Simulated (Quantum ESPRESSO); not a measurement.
# NbC (Fm-3m): coupling and resistivity with EPW, part 5 of 5

How strongly do phonons scatter the electrons of NbC (Fm-3m), and how dense must the meshes be?

Quantum ESPRESSO 7.5; DFT PBE, scalar-relativistic, plane waves, PseudoDojo 0.4.1 norm-conserving pseudopotentials.

So far, coupling constant λ: step 8 (coupling and Tc: fine k 16×16×16, q 8×8×8, width 0.15 eV, window 0.61 eV) 1.24; step 10 (coupling and Tc, input with a fault, fine q mesh 10×10×10, fine mesh 10×10×10) 4.41; step 13 (coupling and Tc: fine k 26×26×26, q 13×13×13, width 0.05 eV, window 0.3 eV) 1.08.

## 14. Coupling and Tc: fine k 32×32×32, q 16×16×16, width 0.1 eV, window 0.41 eV

The sum is repeated with other meshes, delta width and window to test it.

a2f-4.in reads:

```
--
 &inputepw
    prefix='x',
    outdir='./tmp',
    dvscf_dir='./save',
    elph=.true.,
    etf_mem=1,
    nbndsub=10,
    bands_skipped='exclude_bands = 1-4',
    use_ws=.true.,
    vme='wannier',
    asr_typ='crystal',
    nk1=9,
    nk2=9,
    nk3=9,
    nq1=3,
    nq2=3,
    nq3=3,
    amass(1)=92.9064,
    amass(2)=12.011,
    epwwrite=.false.,
    epwread=.true.,
    wannierize=.false.,
    nkf1=32,
    nkf2=32,
    nkf3=32,
    nqf1=16,
    nqf2=16,
    nqf3=16,
    mp_mesh_k=.true.,
    ephwrite=.true.,
    eliashberg=.true.,
    liso=.true.,
    limag=.true.,
    tc_linear=.true.,
    tc_linear_solver='lapack',
    fsthick=0.41,
    degaussw=0.1,
    degaussq=0.5,
    nqstep=500,
    muc=0.13,
    wscut=0.3,
    nsiter=500,
    nstemp=7,
    temps=0.5 1.0 2.0 4.0 8.0 16.0 32.0,
 /
```

Launch:

```
OMP_NUM_THREADS=1 mpirun -n 8 epw.x -nk 8 -in a2f-4.in > a2f-4.out
```

The log of the run:

```text
[the first part of the log is left out]
            Electron smearing (eV) =    0.100000000000000D+00
                 Fermi window (eV) =    0.410000000000000D+00
     Finish writing .ephmat files
     ===================================================================
     Memory usage:  VmHWM =        80Mb
                   VmPeak =       556Mb
     ===================================================================
     Finish writing dos file x.dos
     Finish writing phdos files x.phdos and x.phdos_proj
     ===================================================================
     Solve isotropic Eliashberg equations
     ===================================================================
     Finish reading freq file
                  Fermi level (eV) =     1.8769323845E+01
     DOS(states/spin/eV/Unit Cell) =     3.8501409077E-01
            Electron smearing (eV) =     1.0000000000E-01
                 Fermi window (eV) =     4.1000000000E-01
     Nr irreducible k-points within the Fermi shell =       265 out of       897
           5 bands within the Fermi window
     Finish reading egnv file
     Max nr of q-points =      1263
     Finish reading ikmap files
     Start reading .ephmat files
     Finish reading .ephmat files
     a2f file is not found to estimate initial gap: calculating a2f files
     Finish reading a2f file
     Electron-phonon coupling strength =    0.8765936
     Estimated Tc using McMillan expression =  14.5901 K for muc =   0.1300
     Estimated Tc using Allen-Dynes modified McMillan expression =  15.3517 K
     Estimated Tc using SISSO machine learning model =  15.1142 K
     Estimated w_log =  27.0746 meV
     Estimated BCS superconducting gap using McMillan Tc =   2.2128 meV
     WARNING WARNING WARNING
     The code may crash since tempsmax =   32.000 K is larger than McMillan Tc =    14.590 K
     Start: Solving (isotropic) linearized Eliashberg equation with solver = lapack
     For the first Temp.    0.50  K
       Total number of frequency points nsiw(     1) =   1108
       Cutoff frequency wscut =     0.3001
     Superconducting transition temp. Tc is the one which has Max. eigenvalue close to 1
      -----------------------------------------------------------------
             Temp.       Max.         nsiw     wscut    Nr. of iters
             (K)       eigenvalue    (itemp)   (eV)      to Converge
      -----------------------------------------------------------------
             0.50      3.5429600     1108      0.3001        1
             1.00      3.0338134      554      0.3002        1
             2.00      2.5273818      277      0.3005        1
             4.00      2.0249751      139      0.3021        1
             8.00      1.5284399       69      0.3010        1
            16.00      1.0408468       35      0.3075        1
            32.00      0.5742344       17      0.3032        1
      -----------------------------------------------------------------
     Finish: Solving (isotropic) linearized Eliashberg equation
```

Run time: 12 min. Hardware: 8 MPI ranks of Arm Neoverse V2, shared host; 1.6 h of CPU time.

This step gave:

```
coupling constant λ                  : 0.8766
log mean phonon energy ħω_log        : 27.07 meV
density of states at the Fermi level : 0.3850 states/eV a spin and cell
Fermi level on the fine mesh         : 18.77 eV
```

The a2F has structure finer than the step of the table below, so its rows give means over 5 meV, whole bins alone (the curve runs from 0.181 to 90.0 meV). Peaks (meV: height): 17.6: 0.907, 23.4: 0.819, 28.4: 0.369, 66.1: 0.710, 71.9: 0.676.

A2F against phonon energy; means over each step:

| phonon energy (meV) | a2F |
| --- | --- |
| 5 | 7.2e-4 |
| 10 | 0.00719 |
| 15 | 0.336 |
| 20 | 0.438 |
| 25 | 0.409 |
| 30 | 0.203 |
| 35 | 5.4e-6 |
| 40 | 0 |
| 45 | 0 |
| 50 | 0 |
| 55 | 0 |
| 60 | 0.00154 |
| 65 | 0.453 |
| 70 | 0.601 |
| 75 | 0.328 |
| 80 | 0.0539 |
| 85 | 2.5e-4 |

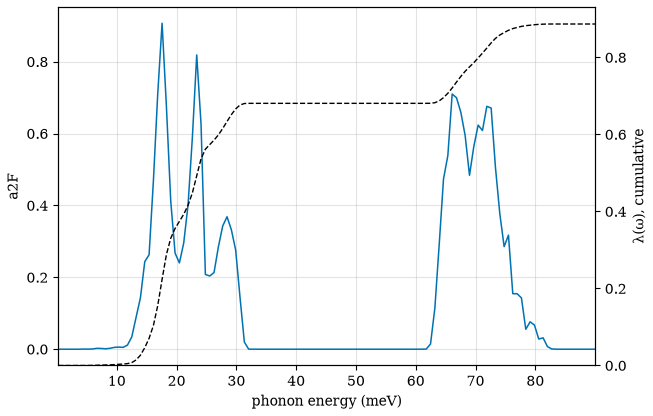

A2F against phonon energy. The dashed line is the running λ.

Tc lies where the eigenvalue is 1; mu* = 0.13. Eigenvalue against temperature:

| T (K) | largest eigenvalue of the linearised gap equation |
| --- | --- |
| 0.5 | 3.543 |
| 1 | 3.034 |
| 2 | 2.527 |
| 4 | 2.025 |
| 8 | 1.528 |
| 16 | 1.041 |
| 32 | 0.5742 |

λ = 0.877 and ħω_log = 27.1 meV, against 1.08 and 25.9 with fine k 26×26×26, q 13×13×13, width 0.05 eV (-19 % in λ). The eigenvalue passes 1 near 17 K.

## 15. What came out

```yaml
wannier_functions_band_error: 10 functions; 8 meV r.m.s.
coupling_constant_lambda_fine_k_32x32x32_q_16x16x16_width_0p1_ev_window_0p41_ev: 0.877
omega_log: 27.1 meV
tc_at_mu_star_0p13_allen_dynes: 15 K
resistivity_at_300_k_20x20x20: 30.6 μΩ cm
resistivity_at_300_k_26x26x26: 20.2 μΩ cm
resistivity_at_300_k_32x32x32: 21.6 μΩ cm
```

In words: Step 13: Distinct peaks of the a2F stand at 17.5, 24.0, 28.3, 66.6 and 71.6 meV; the one at 24.0 meV is strongest. Step 14: The coupling constant from the curve is λ = 0.89; modes below 22.6 meV give half. Step 14: The most distinct maxima of the a2F lie at 17.6, 23.4, 28.4, 66.1 and 71.9 meV, the highest at 17.6 meV. On the finest meshes run, NbC (Fm-3m) has λ = 0.88 and a phonon-limited resistivity of 21.6 μΩ cm at 300 K. The last refinement of the mesh moved the resistivity by 7 %, so it is not converged, and no rank of the meshes against a measured value means much. On the finest mesh the adaptive width still reaches 0.44 eV against a window of 0.32 eV; the window, which cuts off final states, was not widened. N(E_F) runs from 0.39 to 0.47 states/eV a spin over these sums; λ is quoted for fine k 32×32×32, q 16×16×16, width 0.1 eV, and it is not converged. The Eliashberg Tc is interpolated in log T between temperatures a factor of two apart, and its μ* acts up to a cut-off of 0.3 eV, so it weighs less than the same number in Allen and Dynes's formula. Over the sums on sound settings, λ spans 0.877 to 1.24, and the Allen–Dynes Tc 15 to 30 K. Between 150 and 500 K the resistivity rises by a factor of 2.95, against 3.33 for a straight line through the origin; phonon scattering should fall faster than that line on cooling, so the temperature dependence is not converged. The Sommerfeld coefficient follows from γ = (π²/3) k_B² N(E_F)(1 + λ), with twice the density of states a spin that EPW reads on the fine mesh at this width. The q mesh of ph.x (3×3×3), the k mesh and smearing of the ground state (9×9×9) and EPW's coarse k mesh (9×9×9) were not varied. Only scattering by harmonic phonons counts; impurities, grain boundaries and thermal expansion are left out, and μ* is typed.

Calculation against experiment:

```
                                                   quantity  measured  k 16×16×16, 0.15 eV  k 26×26×26, 0.05 eV  k 32×32×32, 0.1 eV      Allen–Dynes       Eliashberg
   Sommerfeld coefficient γ (per mole of NbC) (mJ/(mol K²))         3       4.08 (+35.9 %)       4.65 (+55.0 %)      3.41 (+13.5 %)                -                -
superconducting transition temperature (μ* = 0.13) (kelvin)      11.5                    -                    -                   -  15.35 (+33.5 %)  17.00 (+47.8 %)
```

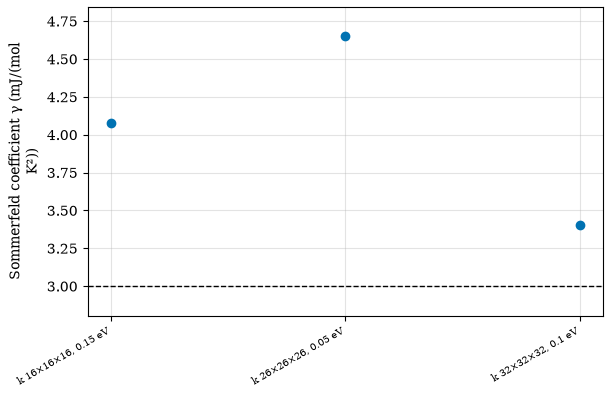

The Sommerfeld coefficient γ by level; the dashed line is the measured value.

Measured values from arxiv:2006.02321 (2020) and arxiv:2010.14259 (2020).

**Verdict.** For the Sommerfeld coefficient γ, of the levels listed nearest comes k 32×32×32, 0.1 eV (+13.5 %, fair agreement) and farthest k 26×26×26, 0.05 eV (+55.0 %, a clear miss). For the superconducting transition temperature, of the levels listed nearest comes Allen–Dynes (+33.5 %, a clear miss) and farthest Eliashberg (+47.8 %, a clear miss). Limits of convergence are named above.

[The logs of pw.x and epw.x are selected lines.]

[Logs are printed without paths, hosts, clocks, repeated set-up lines and the standing remarks that a program may print on its own settings, such as how far it seeks lower states.]

[Hosts, paths, dates, database ids (printed as entryN), source tags and the programs' standing remarks are cut or masked in the printed files.]
